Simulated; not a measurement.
# The band structure of LaIn₃, by element

LaIn₃, cubic, space group Pm3̄m (No. 221), with a = 4.774 Å. Computed with LDA+U (a plane-wave cutoff of 420 eV and 8 × 8 × 8 k-points). The size of the dots shows how much of each state lies on each element, as shares of the weight projected on atoms.

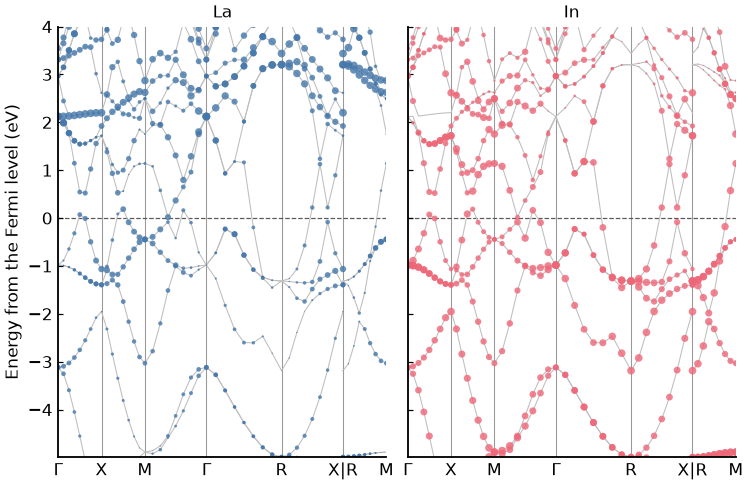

Within 0.3 eV of the Fermi level the states on these lines have 63 % of their weight on In and 37 % on La. The run leaves out spin–orbit coupling, which for In splits and shifts bands noticeably.

Measured cost: 6.4 s on 4 threads of Intel Xeon Platinum 8488C (Sapphire Rapids), shared host (SCF, states at listed k-points, bands and DOS, LDA+U, LaIn3, 4 atoms, k-mesh 8×8×8, cutoff 420 eV, dense mesh 10×10×10).
